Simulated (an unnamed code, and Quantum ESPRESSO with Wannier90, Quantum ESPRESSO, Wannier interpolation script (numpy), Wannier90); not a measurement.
# VPt2: Hall conductivities by two programs

The same cell of VPt2 goes through two programs. Which numbers are robust?

Calculated with the unnamed code, and Quantum ESPRESSO with Wannier90; PBEsol, plane waves, spinors with spin–orbit coupling; Wannier interpolation.

**1. The structure**

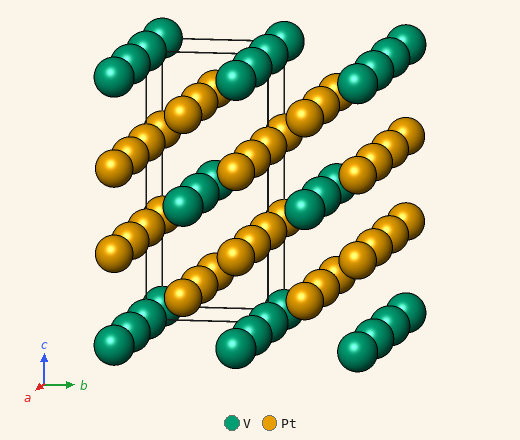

The cell as given, slightly off an axis (vanadium teal, platinum orange). 3×2×1 cells are drawn. This picture shows the conventional cell, with its axes. Some periodic images of atoms are drawn too.

The cell is taken from the Crystallography Open Database. 

**2. SCF on spinors, the unnamed code**

A spin Hall current needs spin–orbit coupling here, so the states are spinors from the start. The run fixes the density and the energy scale for the windows of the Wannier step. A path through the zone is solved too, as a test for the model.

Input file input.yaml:

```yaml
crystal:
  lattice:
    - [-1.365, 1.9, 4.1615]
    - [1.365, -1.9, 4.1615]
    - [1.365, 1.9, -4.1615]
  atoms:
    - { symbol: V, position: [0.0, 0.0, 0.0] }
    - { symbol: Pt, position: [0.659, 0.659, 0.0] }
    - { symbol: Pt, position: [0.341, 0.341, 0.0] }
kpoints:
  mp_grid: { grid: [9, 9, 9] }
  band_path:
    path:
      - [0.0, 0.0, 0.0]
      - [0.5, 0.5, -0.5]
      - [0.2768971035, 0.7231028965, -0.2768971035]
      - [-0.2768971035, 0.2768971035, 0.2768971035]
      - [0.0, 0.0, 0.0]
      - [0.3021131605, -0.3021131605, 0.3021131605]
    npoints: 15
scf:
  occupations: { method: fermi_dirac, width: 0.05 }
  n_extra_bands: 31
  max_iter: 120
hamiltonian:
  xc: pbesol
magnetization:
  noncollinear: true
  spin_orbit: true
output:
  write_bands: true
  eigenvalues: true
checkpoint:
  write: ck
```

On the command line:

```bash
$ dft run input.yaml --threads 4 --pin off --max-ram 9216MiB --backend cpu --events-out ev --progress --plain --runs-dir out
```

Numbers of over 12 decimals in the logs are rounded to 6 here.

The log of the run:

```text
[...]
k-point 0: bands = [... 45 lower, 20.3271, 20.8345, 20.8345, 20.9368, 20.9368, 21.8127, 21.8127, 22.7671, ... 27 higher]
  k-point 1: bands = [... 45 lower, 20.1188, 20.5805, 20.5805, 21.7864, 21.7864, 21.9480, 21.9480, 22.7360, ... 27 higher]
  k-point 2: bands = [... 45 lower, 20.3358, 21.0132, 21.0132, 21.8975, 21.8975, 22.2044, 22.2044, 22.7633, ... 27 higher]
  k-point 124: bands = [... 45 lower, 20.6279, 21.2535, 21.2535, 21.4853, 21.4853, 22.4827, 22.4827, 23.0240, ... 27 higher]
[key lines of the parts left out:]
SCF converged after 11 iterations
Magnetization: |M| = 0.0000 μB,  M = (+0.0000, +0.0000, +0.0000) μB
Free energy (F): -27722.611613 eV
Fermi energy:    21.763181 eV
```

The job ended after 31 s (4 threads of Intel Xeon at 2.70GHz, shared host; peak memory 1 GiB; 1.9 min of CPU time).

This step gave:

```yaml
fermi_energy: 21.76 eV
```

The run, held to time reversal, converged; its Fermi energy lies at 21.76 eV on this program's zero.

**3. Overlaps and projections**

The dense sums are done on a tight-binding model made from this coarse mesh. The frozen window covers the Fermi energy, where the model has to be best; the outer window reaches high to give the trial orbitals states to project on.

Trial orbitals: V 4s, V 4p, V 3d, Pt 6s, Pt 6p and Pt 5d (54 spinor functions). The windows are counted from the Fermi energy of the run before: outer to 42.0 eV above it, frozen to 3.0 eV.

input.yaml, the sections that differ from step 2:

```yaml
kpoints:
  mp_grid: { grid: [9, 9, 9] }
checkpoint:
  read: ck
output:
  wannier:
    kmesh: [6, 6, 6]
    projections:
      - { species: V, l: s, shell: 4 }
      - { species: V, l: p, shell: 4 }
      - { species: V, l: d, shell: 3 }
      - { species: Pt, l: s, shell: 6 }
      - { species: Pt, l: p, shell: 6 }
      - { species: Pt, l: d, shell: 5 }
    seedname: w
    disentanglement: { window: [11.83, 63.81], frozen_window: [11.83, 24.76] }
# crystal, scf, hamiltonian, magnetization: as in step 2
```

The log of the run:

```text
[...]
V: the file doesn't list 4p, so it is added from the neutral free atom; the dataset's partial waves leave at most 5.0e-3 of an orbital's norm unspanned inside its sphere
Pt: the file doesn't list 6p, so it is added from the neutral free atom; the dataset's partial waves leave at most 1.5e-2 of an orbital's norm unspanned inside its sphere
[...]
k-point 0: bands = [... 45 lower, 20.3271, 20.8344, 20.8344, 20.9368, 20.9368, 21.8127, 21.8127, 22.7670, ... 27 higher]
  k-point 1: bands = [... 45 lower, 20.1188, 20.5805, 20.5805, 21.7864, 21.7864, 21.9480, 21.9480, 22.7360, ... 27 higher]
  k-point 2: bands = [... 45 lower, 20.3358, 21.0132, 21.0132, 21.8974, 21.8974, 22.2044, 22.2044, 22.7633, ... 27 higher]
  k-point 124: bands = [... 45 lower, 20.6279, 21.2535, 21.2535, 21.4853, 21.4853, 22.4826, 22.4826, 23.0240, ... 27 higher]
[key lines of the parts left out:]
SCF converged after 3 iterations
Magnetization: |M| = 0.0000 μB,  M = (+0.0000, +0.0000, +0.0000) μB
Free energy (F): -27722.611613 eV
Fermi energy:    21.763166 eV
```

Elapsed: 2.1 min, on 4 threads; peak memory 3.2 GiB.

The run wrote the overlaps, projections and energies for the next step.

**4. Berry-phase sums**

The spin Berry curvature peaks sharply where spin–orbit coupling splits states near the Fermi energy, so the sum is repeated on finer meshes, and a temperature smooths the occupation step.

A script picks the subspace from the projections, lowers the spread by a short descent, and takes spin and orbital operators from the orthonormalised projections. Pairs of states closer than 0.02 eV are damped in the spin and orbital sums (the key broadening serves the optics alone). Meshes are rounded to multiples of the Wannier mesh, and the results are averaged over the point group, which imposes its zeros and equalities. The tops of the windows are set anew from the energies on the Wannier mesh. 

Input file berry.in:

```
seed = w
model = projections
fermi_energy = 21.76318
temperature = 300
threads = 4
electrons = 25
meshes = 12 12 12  30 30 30  48 48 48
reduce_mesh = true
outer_window = 11.83 63.69
frozen_window = 11.83 24.76
subspace_iterations = 15
spread_steps = 150
start = atomic
broadening = 0.1
bands_file = bands.tsv
path = 0 0 0  0.5 0.5 -0.5  0.2768971 0.7231029 -0.2768971  -0.2768971 0.2768971 0.2768971  0 0 0  0.30211316 -0.30211316 0.30211316
check_window = 1.5
```

On the command line:

```bash
$ python berry.py berry.in
```

The log of the run:

```text
Wannier interpolation of Berry-phase quantities

 bands 130, functions 54, k-points 216 (6 6 6), neighbours 10
 states in the outer window: 96 to 104; frozen: 32 to 36
 subspace: Omega_I = 43.1819 A^2 after 15 iterations; least singular value of the projections 5.07e-02; spread descent 150 steps; share on the trial orbitals 0.9914
 total spread 59.9727 A^2
   n      centre (A)                     spread (A^2)
   1   -0.5868    0.0939   -0.1756     1.1352
   2    0.5882    0.1097   -0.2578     1.2046
   3   -0.1083    0.0369    0.7073     1.3104
   4    0.2221    0.0428    0.6711     1.3234
   5    0.5912    0.0953   -0.1747     1.3290
   6   -0.6553    0.1127   -0.2249     1.2484
[...]
sums are averaged over 16 operations of the point group (8 with time reversal)
 Fermi level of the model for 25 electrons at 300 K: 21.7523 eV (-11 meV from the typed one)

 bands on the path within 1.5 eV of the Fermi level: miss against the run's own, r.m.s. 2.8 meV, largest 17 meV (1550 levels)
 model ready after 247 s

 anomalous Hall conductivity at the Fermi level (S/cm)
   mesh            T = 0: yz          zx          xy    |  T: yz          zx          xy       seconds   points summed
   12   12   12          0.0         0.0         0.0  |         0.0         0.0         0.0       4.8      1728
   30   30   30          0.0         0.0         0.0  |         0.0         0.0         0.0      16.4      5832
   48   48   48          0.0         0.0         0.0  |         0.0         0.0         0.0      65.9     20520
 mesh 12 12 12: spin Hall z:xy x:yz y:zx     101.7     515.3     377.3; orbital    3604.8    2416.0    2731.4; Nernst   0.000   0.000   0.000
 mesh 30 30 30: spin Hall z:xy x:yz y:zx     127.0     466.6     340.8; orbital    3689.1    2376.8    2720.1; Nernst   0.000   0.000   0.000
 mesh 48 48 48: spin Hall z:xy x:yz y:zx     124.9     465.9     334.5; orbital    3694.6    2376.5    2711.9; Nernst   0.000   0.000   0.000
 largest part removed by the averaging on the shifted mesh 12 12 12 (noise of model and mesh): ahc 8, shc 21, ohc 65

 at the Fermi level, T = 300 K: states below 24.998, density of states 2.142 /eV a cell
[...]
plasma energies xx yy zz (eV):    7.176    4.802    2.943
[...]
spin Hall conductivity ((hbar/e) S/cm); rows current, columns field
   x         0.0        0.0        0.0
             0.0        0.0      465.9
             0.0     -398.9        0.0
   y         0.0        0.0     -382.1
             0.0        0.0        0.0
           334.5        0.0        0.0
   z         0.0      124.9        0.0
          -196.5        0.0        0.0
             0.0        0.0        0.0
 orbital (atom-centred) Hall conductivity ((hbar/e) S/cm); rows current, columns field
   x         0.0        0.0        0.0
             0.0        0.0     2376.5
             0.0    -3961.4        0.0
   y         0.0        0.0    -3045.0
             0.0        0.0        0.0
          2711.9        0.0        0.0
   z         0.0     3694.6        0.0
         -2796.2        0.0        0.0
             0.0        0.0        0.0
[...]
done after 334 s
```

Wall time 5.6 min (4 threads); peak memory 2.7 GiB.

The model follows the run's bands within 1.5 eV of the Fermi energy to 2.8 meV r.m.s. and 17 meV at worst, inside the 50 and 400 meV that were set as limits.

On the meshes from coarse to fine the spin Hall component z:xy at 300 K reads 102, 127 and 125 (hbar/e) S/cm. The last step changes it by about 2 %.

T = 300 K, mesh [48, 48, 48]. The spin Hall conductivity by shift of the Fermi energy, zero at the neutral filling; values in (hbar/e) S/cm:

| shift of the Fermi energy (eV) | z:xy | x:yz | y:zx |
| --- | --- | --- | --- |
| -1.4 | 327 | 34.6 | 1152 |
| -1.2 | 734 | 299 | 952 |
| -1.0 | 719 | 586 | 890 |
| -0.8 | 105 | 331 | 1037 |
| -0.6 | 17.4 | 56.4 | 625 |
| -0.4 | 93.1 | 206 | 262 |
| -0.2 | 97.8 | 362 | 294 |
| 0.0 | 125 | 466 | 335 |
| 0.2 | 167 | 488 | 394 |
| 0.4 | 297 | 464 | 457 |
| 0.6 | 528 | 374 | 514 |
| 0.8 | 1005 | 644 | 657 |
| 1.0 | 1207 | 1156 | 1511 |
| 1.2 | 659 | 1278 | 1501 |
| 1.4 | 941 | 1931 | 1597 |

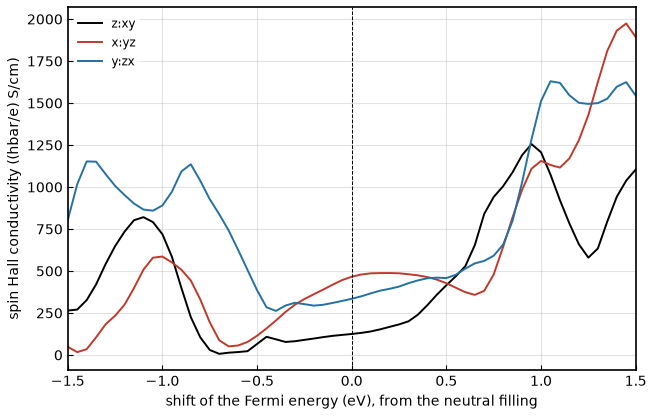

Spin Hall conductivity, plotted against shift of the Fermi energy.

**5. SCF on spinors, Quantum ESPRESSO**

The second program starts from the same cell.

Input file scf.in:

```
&control
  calculation = 'scf', prefix = 'w', outdir = './tmp', pseudo_dir = './pseudo'
/
&system
  ibrav = 0, nat = 3, ntyp = 2
  ecutwfc = 71
  occupations = 'smearing', smearing = 'fd', degauss = 0.003675
  nbnd = 81
  noncolin = .true., lspinorb = .true.
/
&electrons
  conv_thr = 1e-09, mixing_beta = 0.4, mixing_mode = 'plain', electron_maxstep = 100
/
CELL_PARAMETERS angstrom
 -1.36500000 1.90000000 4.16150000
 1.36500000 -1.90000000 4.16150000
 1.36500000 1.90000000 -4.16150000
ATOMIC_SPECIES
 V 1.0 V.upf
 Pt 1.0 Pt.upf
ATOMIC_POSITIONS crystal
 V 0.00000000 0.00000000 0.00000000
 Pt 0.65900000 0.65900000 0.00000000
 Pt 0.34100000 0.34100000 0.00000000
K_POINTS automatic
 9 9 9 0 0 0
```

On the command line:

```bash
$ OMP_NUM_THREADS=1 mpirun -n 4 pw.x -nk 4 -in scf.in > scf.out
```

The log of the run:

```text
[excerpt: banner, timings and solver notes left out]
Program PWSCF v.7.5 starts
     bravais-lattice index     =            0
     lattice parameter (alat)  =       9.0216  a.u.
     unit-cell volume          =     291.3351 (a.u.)^3
     number of atoms/cell      =            3
     number of atomic types    =            2
     number of electrons       =        49.00
     number of Kohn-Sham states=           81
[...]
Called by electrons:
     Called by c_bands:
     Called by *egterg:
     Called by h_psi:
     General routines
     Parallel routines
=------------------------------------------------------------------------------=
   JOB DONE.
=------------------------------------------------------------------------------=
=------------------------------------------------------------------------------=
   JOB DONE.
=------------------------------------------------------------------------------=
[key lines of the parts left out:]
!    total energy              =    -670.66596216 Ry
the Fermi energy is    21.9347 ev
convergence has been achieved in  14 iterations
```

This step gave:

```
Fermi energy : 21.93 eV
```

The run, held to time reversal, converged; its Fermi energy lies at 21.93 eV on this program's zero.

**6. Non-self-consistent run**

This interface needs every point of a uniform mesh, without symmetry, and many empty states for the outer window.

Input file nscf.in:

```
&control
  calculation = 'nscf', prefix = 'w', outdir = './tmp', pseudo_dir = './pseudo', verbosity = 'low'
/
&system
  ibrav = 0, nat = 3, ntyp = 2
  ecutwfc = 71
  occupations = 'smearing', smearing = 'fd', degauss = 0.003675
  nbnd = 134
  noncolin = .true., lspinorb = .true.
  nosym = .true., noinv = .true.
/
&electrons
  conv_thr = 1e-09, mixing_beta = 0.4, mixing_mode = 'plain', electron_maxstep = 100, diago_full_acc = .true.
/
CELL_PARAMETERS angstrom
 -1.36500000 1.90000000 4.16150000
 1.36500000 -1.90000000 4.16150000
 1.36500000 1.90000000 -4.16150000
ATOMIC_SPECIES
 V 1.0 V.upf
 Pt 1.0 Pt.upf
ATOMIC_POSITIONS crystal
 V 0.00000000 0.00000000 0.00000000
 Pt 0.65900000 0.65900000 0.00000000
 Pt 0.34100000 0.34100000 0.00000000
K_POINTS crystal
216
 0.0000000000 0.0000000000 0.0000000000 0.00462963
 0.0000000000 0.0000000000 0.1666666667 0.00462963
 0.0000000000 0.0000000000 0.3333333333 0.00462963
 ... (the rest of the uniform mesh)
```

On the command line:

```bash
$ OMP_NUM_THREADS=1 mpirun -n 4 pw.x -nk 4 -in nscf.in > nscf.out
```

The log of the run:

```text
[excerpt: banner, timings and solver notes left out]
[banner, memory and clock lines left out]
     bravais-lattice index     =            0
     lattice parameter (alat)  =       9.0216  a.u.
     unit-cell volume          =     291.3351 (a.u.)^3
     number of atoms/cell      =            3
     number of atomic types    =            2
     number of electrons       =        49.00
     number of Kohn-Sham states=          134
     kinetic-energy cutoff     =      71.0000  Ry
     charge density cutoff     =     284.0000  Ry
[...]
Dense  grid:    23593 G-vectors     FFT dimensions: (  50,  50,  50)
     The potential is recalculated from file :
     ./tmp/w.save/charge-density
     Starting wfcs are   60 randomized atomic wfcs +   74 random wfcs
     Band Structure Calculation
     End of band structure calculation
     Number of k-points >= 100: set verbosity='high' to print the bands.
     the Fermi energy is    21.9044 ev
     (compare with:    21.9347 eV, computed in scf)
     XML data file, pseudopotentials, collected wavefunctions
```

**7. Overlaps, projections and spin matrices**

Overlaps between neighbouring points give spreads and the position operator; the spin matrices serve the spin current.

Input file pw2wan.in:

```
&inputpp
  outdir = './tmp', prefix = 'w', seedname = 'w'
  write_mmn = .true., write_amn = .true., write_spn = .true., spn_formatted = .true.
/
```

On the command line:

```bash
$ OMP_NUM_THREADS=1 mpirun -n 4 pw2wannier90.x -in pw2wan.in > pw2wannier90.out
```

The log of the run:

```text
[excerpt: banner, timings and solver notes left out]
[banner, memory and clock lines left out]
     Reading nscf_save data
     ./tmp/w.save/
     IMPORTANT: XC functional enforced from input :
     Exchange-correlation= PBESOL
                           (   1   4  10   8   0   0   0)
     Any further DFT definition will be discarded
     Please, verify this is what you really want
     Reading collected, re-writing distributed wavefunctions
      Spin CASE ( non-collinear )
  Wannier mode is: standalone
  -----------------
  *** Reading nnkp
  -----------------
[...]
0.000000    0.000000    0.000000  1  1  1    1.000000
[... cut ...]
  *** Compute  A projections
  Number of local k points =      216
  AMN calculated
  ---------------
  *** Compute  M
  ---------------
  Number of local k points =      216
  MMN calculated
  ------------------
  *** Compute  Spin
  ------------------
  Number of local k points =      216
  SPIN calculated
  *** Orbital terms are not computed
  *** SHC terms are not computed
  ----------------
  *** Write bands
  ----------------
  *** Plot info is not printed
  *** Parity info is not printed
  ------------
  *** Stop pp
  ------------
     Internal routines:
     Internal routines:
```

**8. Subspace and localisation**

Wannier90 first disentangles the subspace, then fixes the gauge.

Input file w.win:

```
num_wann = 54
num_bands = 110
exclude_bands = 1-24
dis_win_max = 65.36
dis_froz_max = 24.93
dis_num_iter = 200
dis_conv_tol = 1e-7
dis_mix_ratio = 0.8
num_iter = 200
conv_tol = 1e-6
conv_window = 4
num_print_cycles = 50
guiding_centres = true
spinors = true
spn_formatted = true
write_u_matrices = true
begin projections
f=0.000000,0.000000,0.000000:s;p;d
f=0.659000,0.659000,0.000000:s;p;d
f=0.341000,0.341000,0.000000:s;p;d
end projections
begin unit_cell_cart
ang
 -1.36500000 1.90000000 4.16150000
 1.36500000 -1.90000000 4.16150000
 1.36500000 1.90000000 -4.16150000
end unit_cell_cart
begin atoms_frac
V 0.00000000 0.00000000 0.00000000
Pt 0.65900000 0.65900000 0.00000000
Pt 0.34100000 0.34100000 0.00000000
end atoms_frac
mp_grid = 6 6 6
begin kpoints
 0.0000000000 0.0000000000 0.0000000000
 0.0000000000 0.0000000000 0.1666666667
 0.0000000000 0.0000000000 0.3333333333
 ... (the rest of the uniform mesh)
end kpoints
```

On the command line:

```bash
$ OMP_NUM_THREADS=1 mpirun -n 4 wannier90.x w > wannier90.out
```

The log of the run:

```text
[excerpt: banners, tables of k-points and intermediate centres left out]
                                    SYSTEM
                                    ------
                              Lattice Vectors (Ang)
                    a_1    -1.365000   1.900000   4.161500
                    a_2     1.365000  -1.900000   4.161500
                    a_3     1.365000   1.900000  -4.161500
                   Unit Cell Volume:      43.17140  (Ang^3)
                        Reciprocal-Space Vectors (Ang^-1)
                    b_1     0.000000   1.653470   0.754918
[...]
 All done: wannier90 exiting
```

Wannier90's subspace iteration was stopped at its cap, which is common practice; the check of the interpolation is the first test of the model.

Read from the output:

| Item | Value |
| --- | --- |
| gauge-invariant spread | 42.15 Å² |
| diagonal spread | 0.01386 Å² |
| off-diagonal spread | 11.52 Å² |
| total spread | 53.68 Å² |

Interpolated by postw90 (geninterp) along a path through the zone, the model misses the run's bands near the Fermi energy by 4.5 meV r.m.s. (37 meV at most).

[end of part 1 of 2]

[Logs and program files are shortened in this print: banners, set-up blocks, solver, clock and traceback lines can be left out without a mark of their own.]

[Logs are printed without paths, hosts, clocks, repeated set-up lines and the standing remarks that a program may print on its own settings, such as how far it seeks lower states.]

[Hosts, paths, dates, database ids (printed as entryN), source tags and the programs' standing remarks are cut or masked in the printed files.]

[Where a cell is said to come from a database of computed structures, the database is the Materials Project.]

[Lattice constants of own cells that a recipe calls measured were typed without a cited source.]
